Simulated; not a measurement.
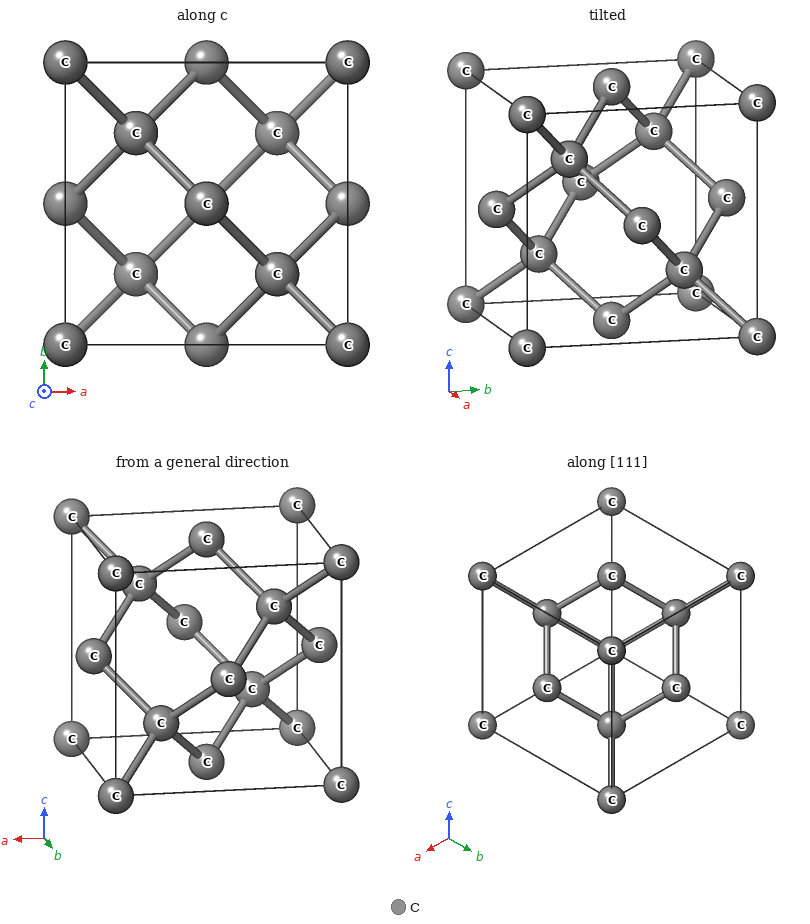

Structure drawing (ball-and-stick), viewed along the c axis, slightly off an axis, from a general direction and along [111]. The edges of the conventional unit cell are marked.

What is the cell content?

Answer. 8 (carbon), counting shared atoms by their share.

Which of the Bravais lattices applies?

Answer. Face-centred cubic.

Which space group describes the structure?

Answer. Fd-3m (No. 227), with C on 8a.

Describe the environment of the C atoms.

Answer. Four C in a tetrahedral arrangement.

The structure was taken from a structure as deposited in the Crystallography Open Database. Earlier steps of the study may have refined or changed the cell and positions. It went into a calculation with the program.
